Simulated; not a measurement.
# Formation energy of Au_Al in Al₂O₃

Au on an Al site (Au_Al) in Al₂O₃ (R3̄c), in a supercell of 80 atoms. The total energies were computed with PBEsol. Formation energies are given with chemical potentials of the pure elements. For Al that is the Al-rich limit. Other conditions shift all charge states alike, by an amount that depends on the compounds of Au too. Each straight piece belongs to one charge state, whose charge is the slope; dots mark the transition levels.

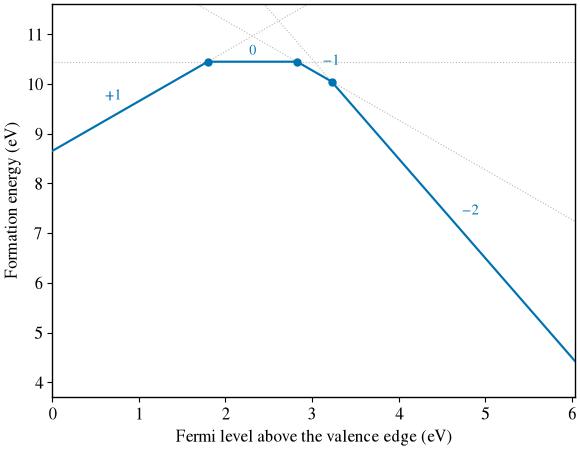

As the Fermi level rises through the gap, the lowest state goes +1 → 0 → −1 → −2. The transition levels are ε(+1/0) = 1.80 eV, ε(0/−1) = 2.83 eV and ε(−1/−2) = 3.23 eV above the valence edge.

Charge states from +1 to −2 were run. Charged states carry corrections for the periodic images and the potential's zero, of up to 0.59 eV. The gap of 6.04 eV is that of PBEsol, which is as a rule too small; with a hybrid functional levels can move by an eV or more too. The chemical potential of Au is that of the pure element; where a compound with the host's elements holds it more firmly, the true limit is lower, which raises all these energies alike and leaves the levels alone.

Measured cost of this study's runs, whether or not they are used above, all on 4 threads of Arm Neoverse V1, shared host:

| run | level | formula | atoms | charge | k-mesh | cutoff | runs | wall time |
| --- | --- | --- | --- | --- | --- | --- | --- | --- |
| relaxation of atoms | PBEsol | Al31AuO48 | 80 | -2 to 0 | 1×1×1 | 420 eV | 2 | 91 s to 1.8 min each |
| relaxation of atoms | PBEsol, spin-polarised | Al31AuO48 | 80 | -2 to +1 | 1×1×1 | 420 eV | 5 | 1.9 to 5 min each |
| relaxation of atoms and bands | PBEsol | Al2O3 | 10 | 0 | 2×2×2 | 420 eV | 1 | 2.7 s |
| SCF, from a saved state | PBEsol | Al31AuO48 | 80 | -2 to 0 | 2×2×2 | 420 eV | 7 | 61 to 75 s each |
| SCF and fields at the nuclei, from a saved state | PBEsol, spin-polarised | Al31AuO48 | 80 | -2 to +1 | 2×2×2 | 420 eV | 5 | 2.4 to 2.8 min each |
| SCF and bands | PBEsol | Al2O3 | 10 | 0 | 4×4×4 | 420 eV | 1 | 2.9 s |
| place-levels (post-processing) | PBEsol | Al31AuO48 | 80 | 0 | – | – | 1 | 0.88 s |

Each time is that of one step. Some steps read the files of earlier runs, which need not all be listed here.
